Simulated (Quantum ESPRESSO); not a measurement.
**TiSe$_{2}$: workfunction calculation (part 1 of 2)**

The run: workfunction calculation of TiSe$_{2}$ (slab, 12 atoms in the cell). Method and program: Kohn-Sham DFT of a periodic cell, PBEsol, GBRV 1.5 PBEsol, no spin polarisation (Quantum ESPRESSO 7.5).

The structure derives from an entry of the Crystallography Open Database.

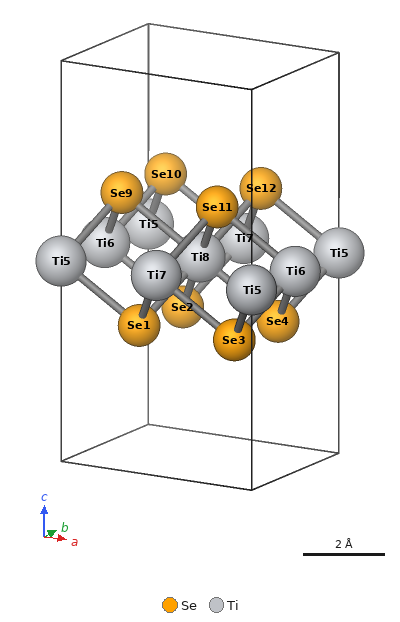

**Figure 1.** The structure (ball-and-stick view of the cell of the calculation, with the vacuum cut short, seen slightly off an axis; atoms are numbered from 1 in the order of the input). An atom can appear more than once, as a periodic image. Near neighbours in the periodic cell (some may lie outside the picture): Se has 3 Ti at 2.55 Å; Ti has 6 Se at 2.55 Å.

**The input**
```
&CONTROL
  calculation = 'scf'
  prefix = 'pwscf'
  outdir = './tmp'
  pseudo_dir = './pseudo'
  tprnfor = .true.
  disk_io = 'low'
  tefield = .true.
  dipfield = .true.
/
&SYSTEM
  ibrav = 0
  celldm(1) = 8
  nat = 12
  ntyp = 2
  ecutwfc = 40
  ecutrho = 200
  nbnd = 62
  occupations = 'smearing'
  smearing = 'mp'
  degauss = 0.01469973
  edir = 3
  emaxpos = 0.8971
  eopreg = 0.044
  eamp = 0
/
&ELECTRONS
  conv_thr = 1.2d-08
  electron_maxstep = 150
  mixing_beta = 0.3
  mixing_mode = 'local-TF'
  tqr = .true.
/
ATOMIC_SPECIES
Se    78.9710 se_pbesol_v1.uspp.F.UPF
Ti    47.8670 ti_pbesol_v1.4.uspp.F.UPF
CELL_PARAMETERS alat
  1.6705187476876  -0.0000000000000   0.0000000000000
 -0.8352593738320   1.4467116729784   0.0000000000000
  0.0000000000000   0.0000000000000   5.3729500088415
ATOMIC_POSITIONS crystal
Se     0.3333333600    0.1666667000    0.3517110900
Se     0.3333333200    0.6666666400    0.3517110900
Se     0.8333333900    0.1666667000    0.3517110900
Se     0.8333333500    0.6666666400    0.3517110900
Ti     0.0000000000    0.0000000000    0.4190734800
Ti    -0.0000000500    0.4999999400    0.4190734800
Ti     0.5000000300    0.0000000000    0.4190734800
Ti     0.4999999800    0.4999999400    0.4190734800
Se     0.1666667000    0.3333334000    0.4864358700
Se     0.1666666500    0.8333333400    0.4864358700
Se     0.6666667300    0.3333334000    0.4864358700
Se     0.6666666800    0.8333333400    0.4864358700
K_POINTS automatic
2 2 1 0 0 0
```

**File pp_density.in**
```
&INPUTPP
  prefix = 'pwscf'
  outdir = './tmp'
  filplot = 'density.dat'
  plot_num = 0
/
&PLOT
  nfile = 1
  filepp(1) = 'density.dat'
  iflag = 3
  output_format = 6
  fileout = 'density.cube'
/
```

**File pp_potential.in**
```
&INPUTPP
  prefix = 'pwscf'
  outdir = './tmp'
  filplot = 'potential.dat'
  plot_num = 11
/
&PLOT
  nfile = 1
  filepp(1) = 'potential.dat'
  iflag = 3
  output_format = 6
  fileout = 'potential.cube'
/
```

Launch command:
```bash
OMP_NUM_THREADS=1 mpirun -n 4 pw.x -in pw.in > pw.out
OMP_NUM_THREADS=1 mpirun -n 1 pp.x -in pp_density.in > pp_density.out
OMP_NUM_THREADS=1 mpirun -n 1 pp.x -in pp_potential.in > pp_potential.out
```

**What the program printed**
```
This program is part of the open-source Quantum ESPRESSO suite
     for quantum simulation of materials; please cite
         "P. Giannozzi et al., J. Phys.:Condens. Matter 21 395502 (2009);
         "P. Giannozzi et al., J. Phys.:Condens. Matter 29 465901 (2017);
         "P. Giannozzi et al., J. Chem. Phys. 152 154105 (2020);
          URL
     in publications or presentations arising from this work. More details at

     Presently no symmetry can be used with electric field

     Found identity + ( -0.0000  0.5000  0.0000) symmetry
     This is a supercell, fractional translations are disabled

     Subspace diagonalization in iterative solution of the eigenvalue problem:
     a serial algorithm will be used

     --------------------
     sticks:   dense  smooth     PW     G-vecs:    dense   smooth      PW
     Min         613     488    142                79351    56744    8810
     Max         614     490    144                79362    56754    8815
     Sum        2455    1957    571               317431   226997   35247

     Using Slab Decomposition

     bravais-lattice index     =            0
     lattice parameter (alat)  =       8.0000  a.u.
     unit-cell volume          =    6648.3841 (a.u.)^3
     number of atoms/cell      =           12
     number of atomic types    =            2
     number of electrons       =        96.00
     number of Kohn-Sham states=           62
     kinetic-energy cutoff     =      40.0000  Ry
     charge density cutoff     =     200.0000  Ry
     scf convergence threshold =      1.2E-08
     mixing beta               =       0.3000
     number of iterations used =            8  local-TF  mixing
     Exchange-correlation= SLA  PW   PSX  PSC
                           (   1   4  10   8   0   0   0)

     celldm(1)=   8.000000  celldm(2)=   0.000000  celldm(3)=   0.000000
     celldm(4)=   0.000000  celldm(5)=   0.000000  celldm(6)=   0.000000

     crystal axes: (cart. coord. in units of alat)
               a(1) = (   1.670519  -0.000000   0.000000 )
               a(2) = (  -0.835259   1.446712   0.000000 )
               a(3) = (   0.000000   0.000000   5.372950 )

     reciprocal axes: (cart. coord. in units 2 pi/alat)
               b(1) = (  0.598616  0.345611 -0.000000 )
               b(2) = (  0.000000  0.691223 -0.000000 )
               b(3) = ( -0.000000 -0.000000  0.186117 )

     PseudoPot. # 1 for Se read from file:
     se_pbesol_v1.uspp.F.UPF
     Pseudo is Ultrasoft + core correction, Zval =  6.0
     Generated by new atomic code, or converted to UPF format
     Using radial grid of  877 points,  6 beta functions with:
                l(1) =   0
                l(2) =   0
                l(3) =   1
                l(4) =   1
                l(5) =   2
                l(6) =   2
     Q(r) pseudized with  8 coefficients,  rinner =    1.300   1.300   1.300
                                                       1.300   1.300

     PseudoPot. # 2 for Ti read from file:
     ti_pbesol_v1.4.uspp.F.UPF
     Pseudo is Ultrasoft + core correction, Zval = 12.0
     Generated by new atomic code, or converted to UPF format
     Using radial grid of  851 points,  6 beta functions with:
                l(1) =   0
                l(2) =   0
                l(3) =   1
                l(4) =   1
                l(5) =   2
                l(6) =   2
     Q(r) pseudized with  6 coefficients,  rinner =    1.000   1.000   1.000
                                                       1.000   1.000

     atomic species   valence    mass     pseudopotential
     Se                6.00    78.97100     Se( 1.00)
     Ti               12.00    47.86700     Ti( 1.00)

     No symmetry found

   Cartesian axes

     site n.     atom                  positions (alat units)
         1        Se     tau(   1) = (   0.4176297   0.2411187   1.8897261  )
         2        Se     tau(   2) = (   0.0000000   0.9644744   1.8897261  )
         3        Se     tau(   3) = (   1.2528891   0.2411187   1.8897261  )
         4        Se     tau(   4) = (   0.8352594   0.9644744   1.8897261  )
         5        Ti     tau(   5) = (   0.0000000   0.0000000   2.2516609  )
         6        Ti     tau(   6) = (  -0.4176297   0.7233557   2.2516609  )
         7        Ti     tau(   7) = (   0.8352594   0.0000000   2.2516609  )
         8        Ti     tau(   8) = (   0.4176297   0.7233557   2.2516609  )
         9        Se     tau(   9) = (   0.0000000   0.4822373   2.6135956  )
        10        Se     tau(  10) = (  -0.4176297   1.2055931   2.6135956  )
        11        Se     tau(  11) = (   0.8352594   0.4822373   2.6135956  )
        12        Se     tau(  12) = (   0.4176297   1.2055931   2.6135956  )

     number of k points=     4  Methfessel-Paxton smearing, width (Ry)=  0.0147
                       cart. coord. in units 2pi/alat
        k(    1) = (   0.0000000   0.0000000   0.0000000), wk =   0.5000000
        k(    2) = (   0.0000000  -0.3456114   0.0000000), wk =   0.5000000
        k(    3) = (  -0.2993082  -0.1728057   0.0000000), wk =   0.5000000
        k(    4) = (  -0.2993082  -0.5184171   0.0000000), wk =   0.5000000

     Dense  grid:   317431 G-vectors     FFT dimensions: (  64,  64, 200)

     Smooth grid:   226997 G-vectors     FFT dimensions: (  54,  54, 180)
     Real space treatment of Q(r)

     Initializing real-space augmentation for DENSE grid
     Message from routine real_space_q:
     integrated real space q too different from target q
     Largest difference:   0.000505 for atom type # 2

     Initial potential from superposition of free atoms

     starting charge      91.9993, renormalised to      96.0000

     negative rho (up, down):  1.790E-02 0.000E+00

     Adding external electric field

     Computed dipole along edir(3) :
        Dipole               -0.0000 Ry au,         -0.0000 Debye
        Dipole field         -0.0000 Ry au,

        Potential amp.        0.0000 Ry
        Total length         41.0923 bohr

     Starting wfcs are   72 randomized atomic wfcs

     Self-consistent Calculation

     iteration #  1     ecut=    40.00 Ry     beta= 0.30
     Davidson diagonalization with overlap
     ethr =  1.00E-02,  avg # of iterations =  2.0

     Threshold (ethr) on eigenvalues was too large:
     Diagonalizing with lowered threshold

     Davidson diagonalization with overlap
     ethr =  9.94E-04,  avg # of iterations =  1.2

     negative rho (up, down):  1.227E-02 0.000E+00

     Adding external electric field

     Computed dipole along edir(3) :
        Dipole               -0.0001 Ry au,         -0.0002 Debye
        Dipole field         -0.0000 Ry au,

        Potential amp.        0.0000 Ry
        Total length         41.0923 bohr

     total energy              =    -824.15988897 Ry
     estimated scf accuracy    <       1.14672305 Ry

     iteration #  2     ecut=    40.00 Ry     beta= 0.30
     Davidson diagonalization with overlap
     ethr =  1.19E-03,  avg # of iterations =  1.0

     negative rho (up, down):  4.518E-03 0.000E+00

     Adding external electric field

     Computed dipole along edir(3) :
        Dipole               -0.0002 Ry au,         -0.0006 Debye
        Dipole field         -0.0000 Ry au,

        Potential amp.        0.0000 Ry
        Total length         41.0923 bohr

     total energy              =    -823.79238489 Ry
     estimated scf accuracy    <       0.80206467 Ry

     iteration #  3     ecut=    40.00 Ry     beta= 0.30
     Davidson diagonalization with overlap
     ethr =  8.35E-04,  avg # of iterations =  2.0

     negative rho (up, down):  5.520E-03 0.000E+00

     Adding external electric field

     Computed dipole along edir(3) :
        Dipole               -0.0002 Ry au,         -0.0006 Debye
        Dipole field         -0.0000 Ry au,

        Potential amp.        0.0000 Ry
        Total length         41.0923 bohr

     total energy              =    -823.95955895 Ry
     estimated scf accuracy    <       0.08439702 Ry

     iteration #  4     ecut=    40.00 Ry     beta= 0.30
     Davidson diagonalization with overlap
     ethr =  8.79E-05,  avg # of iterations =  2.0

     negative rho (up, down):  5.463E-03 0.000E+00

     Adding external electric field

     Computed dipole along edir(3) :
        Dipole               -0.0003 Ry au,         -0.0009 Debye
        Dipole field         -0.0000 Ry au,

        Potential amp.        0.0001 Ry
        Total length         41.0923 bohr

     total energy              =    -823.96960747 Ry
     estimated scf accuracy    <       0.04155390 Ry

     iteration #  5     ecut=    40.00 Ry     beta= 0.30
     Davidson diagonalization with overlap
     ethr =  4.33E-05,  avg # of iterations =  1.2

     negative rho (up, down):  5.305E-03 0.000E+00

     Adding external electric field

     Computed dipole along edir(3) :
        Dipole               -0.0003 Ry au,         -0.0008 Debye
        Dipole field         -0.0000 Ry au,

        Potential amp.        0.0000 Ry
        Total length         41.0923 bohr

     total energy              =    -823.96920697 Ry
     estimated scf accuracy    <       0.03681769 Ry

     iteration #  6     ecut=    40.00 Ry     beta= 0.30
     Davidson diagonalization with overlap
     ethr =  3.84E-05,  avg # of iterations =  1.0

     negative rho (up, down):  4.836E-03 0.000E+00

     Adding external electric field

     Computed dipole along edir(3) :
        Dipole               -0.0000 Ry au,         -0.0000 Debye
        Dipole field         -0.0000 Ry au,

        Potential amp.        0.0000 Ry
        Total length         41.0923 bohr

     total energy              =    -823.95957958 Ry
     estimated scf accuracy    <       0.02542056 Ry

     iteration #  7     ecut=    40.00 Ry     beta= 0.30
     Davidson diagonalization with overlap
     ethr =  2.65E-05,  avg # of iterations =  2.0

     negative rho (up, down):  5.056E-03 0.000E+00

     Adding external electric field

     Computed dipole along edir(3) :
        Dipole               -0.0002 Ry au,         -0.0006 Debye
        Dipole field         -0.0000 Ry au,

        Potential amp.        0.0000 Ry
        Total length         41.0923 bohr

     total energy              =    -823.96295667 Ry
     estimated scf accuracy    <       0.01208335 Ry

     iteration #  8     ecut=    40.00 Ry     beta= 0.30
     Davidson diagonalization with overlap
     ethr =  1.26E-05,  avg # of iterations =  2.0

     negative rho (up, down):  2.534E-02 0.000E+00

     Adding external electric field

     Computed dipole along edir(3) :
        Dipole               -0.0003 Ry au,         -0.0008 Debye
        Dipole field         -0.0000 Ry au,

        Potential amp.        0.0001 Ry
        Total length         41.0923 bohr

     total energy              =    -823.96576969 Ry
     estimated scf accuracy    <       0.00629403 Ry

     iteration #  9     ecut=    40.00 Ry     beta= 0.30
     Davidson diagonalization with overlap
     ethr =  6.56E-06,  avg # of iterations =  7.0

     negative rho (up, down):  2.552E-02 0.000E+00

     Adding external electric field

     Computed dipole along edir(3) :
        Dipole               -0.0002 Ry au,         -0.0005 Debye
        Dipole field         -0.0000 Ry au,

        Potential amp.        0.0000 Ry
        Total length         41.0923 bohr

     total energy              =    -823.96950420 Ry
     estimated scf accuracy    <       0.05535290 Ry

     iteration # 10     ecut=    40.00 Ry     beta= 0.30
     Davidson diagonalization with overlap
     ethr =  6.56E-06,  avg # of iterations =  1.0

     negative rho (up, down):  3.450E-02 0.000E+00

     Adding external electric field

     Computed dipole along edir(3) :
        Dipole                0.0020 Ry au,          0.0051 Debye
        Dipole field          0.0000 Ry au,

        Potential amp.       -0.0003 Ry
        Total length         41.0923 bohr

     total energy              =    -823.95926028 Ry
     estimated scf accuracy    <       0.04893489 Ry

     iteration # 11     ecut=    40.00 Ry     beta= 0.30
     Davidson diagonalization with overlap
     ethr =  6.56E-06,  avg # of iterations =  6.2

     negative rho (up, down):  3.880E-02 0.000E+00

     Adding external electric field

     Computed dipole along edir(3) :
        Dipole                0.0037 Ry au,          0.0094 Debye
        Dipole field          0.0000 Ry au,

        Potential amp.       -0.0006 Ry
        Total length         41.0923 bohr

     total energy              =    -823.96227313 Ry
     estimated scf accuracy    <       0.00224301 Ry

     iteration # 12     ecut=    40.00 Ry     beta= 0.30
     Davidson diagonalization with overlap
     ethr =  2.34E-06,  avg # of iterations =  9.0

     negative rho (up, down):  2.950E-02 0.000E+00

     Adding external electric field

     Computed dipole along edir(3) :
        Dipole                0.0027 Ry au,          0.0069 Debye
        Dipole field          0.0000 Ry au,

        Potential amp.       -0.0004 Ry
        Total length         41.0923 bohr

     total energy              =    -823.96537118 Ry
     estimated scf accuracy    <       0.03638309 Ry

     iteration # 13     ecut=    40.00 Ry     beta= 0.30
     Davidson diagonalization with overlap
     ethr =  2.34E-06,  avg # of iterations =  2.8

     negative rho (up, down):  2.335E-02 0.000E+00

     Adding external electric field

     Computed dipole along edir(3) :
        Dipole                0.0010 Ry au,          0.0026 Debye
        Dipole field          0.0000 Ry au,

        Potential amp.       -0.0002 Ry
        Total length         41.0923 bohr

     total energy              =    -823.95923604 Ry
     estimated scf accuracy    <       0.02039941 Ry

     iteration # 14     ecut=    40.00 Ry     beta= 0.30
     Davidson diagonalization with overlap
     ethr =  2.34E-06,  avg # of iterations =  5.0

     negative rho (up, down):  2.280E-02 0.000E+00

     Adding external electric field
```

Timing: the Quantum ESPRESSO run behind this took 2.2 min of wall time on 4 MPI ranks of Arm Neoverse V2. The host was shared, so the time is rough.
